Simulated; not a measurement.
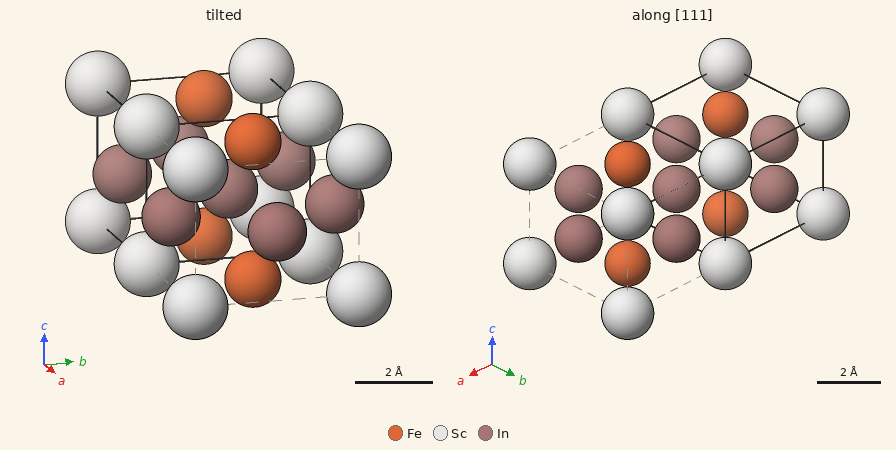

This spheres-only model is shown slightly off an axis and along [111]. The conventional unit cell (solid box) is repeated to 2×1×1 cells. Cell: a = 4.450 Å, b = 4.450 Å, c = 3.717 Å, α = 90.00°, β = 90.00°, γ = 90.00°.

Describe the crystal.

- The solid is ScIn2Fe.
- It is primitive tetragonal, space group P4/mmm (No. 123).
- Content of the cell: 1 Sc, 2 In, 1 Fe (Z = 1).
- Around each Fe lie eight In and four Sc in a distorted cuboctahedral arrangement (about 2.9 Å to In, 3.1 Å to Sc). Each Sc is bonded to eight In and four Fe in a distorted cuboctahedral arrangement (about 2.9 Å to In, 3.1 Å to Fe). Each In atom has four Fe, four Sc and four In in a distorted cuboctahedral arrangement (about 2.9 Å to Fe, 2.9 Å to Sc, 3.1 Å to In) around it.

The structure was taken from a structure listed in the Materials Project, with elements exchanged, so it need not be a known form of the compound. Earlier steps of the study may have refined or changed the cell and positions. It was set up as input for a calculation with the program.

Cost: the PBEsol cell relaxation behind this (8 atoms in its input) was stopped at its time limit after 3 min of wall time on one thread of Arm Neoverse V1, with a peak memory of 1 GiB. The host was shared, and the program was a development build.
